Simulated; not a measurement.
TiO₂

Space group C2/c; not relaxed (largest force 0.3 eV/Å); the calculation finds a residual pressure of about −13 GPa at this fixed cell. This isn't the usual form at ambient conditions. The cell comes from a database of computed structures, not from a measurement.

Input file:

```
crystal:
  lattice:
    - [2.706034, -2.706655, 0.0]
    - [2.706034, 2.706655, 0.0]
    - [-2.633531, 0.0, 4.796637]
  atoms:
    - { symbol: Ti, position: [0.13411, 0.86589, 0.25] }
    - { symbol: Ti, position: [0.86589, 0.13411, 0.75] }
    - { symbol: O, position: [0.331221, 0.088755, 0.667149] }
    - { symbol: O, position: [0.668779, 0.911245, 0.332851] }
    - { symbol: O, position: [0.911245, 0.668779, 0.832851] }
    - { symbol: O, position: [0.088755, 0.331221, 0.167149] }
basis:
  ecutwfc: 420
  fft_grid_basis: typed
kpoints:
  mp_grid: { grid: [8, 8, 6] }
hamiltonian:
  xc: lda
scf:
  occupations: { method: gaussian, width: 0.05 }
output:
  forces: true
  stress: true
  eigenvalues: true
  bader: true
  write_density: true
  volumetric_format: npy
  elf: true
```

Command:

```sh
dft run input.yaml --threads 2 --pin off --max-ram 4096MiB --backend cpu --events-out ev --progress --plain --runs-dir out
```

The picture shows the conventional cell (a = 5.41 Å, b = 5.41 Å, c = 5.47 Å, α = 90.00°, β = 118.77°, γ = 90.00°).

Level of theory: DFT LDA, scalar-relativistic, plane waves, PAW.

### What will a map of ρ − Σ ρ(atoms) show?

O–Ti (1.93 Å): Δρ is +0.13 e/Å³ at the midpoint (inside or at the edge of a masked core, so read it with care). Ti–Ti (3.04 Å): Δρ is about zero at the midpoint. Over the whole cell, outside the masked cores, the largest gain lies at the edge of the masked core of O, and the largest loss lies at the edge of the masked core of Ti. In all about 0.28 e an atom is rearranged against the free atoms. Bader charges: Ti +2.23 and O −1.12 e.

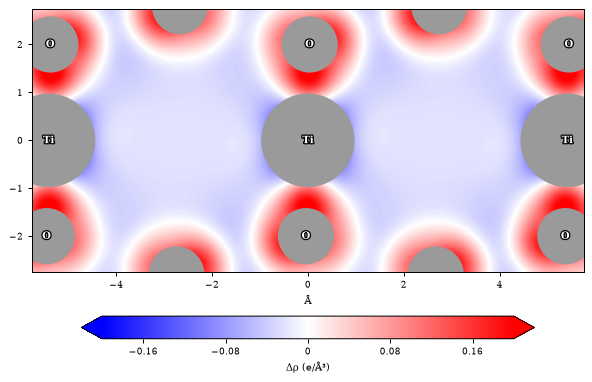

Computed deformation density: a map on the (010) plane of the conventional cell, with grey discs over the atomic cores.

Cores are masked to 1.0 Å (Ti) and 0.6 Å (O).

Core electrons are frozen (PAW), so the fields are smoothed inside the atomic spheres.

Cost of the run: 34 s on 2 threads of Arm Neoverse V1 (shared host), peak memory 0.45 GiB.
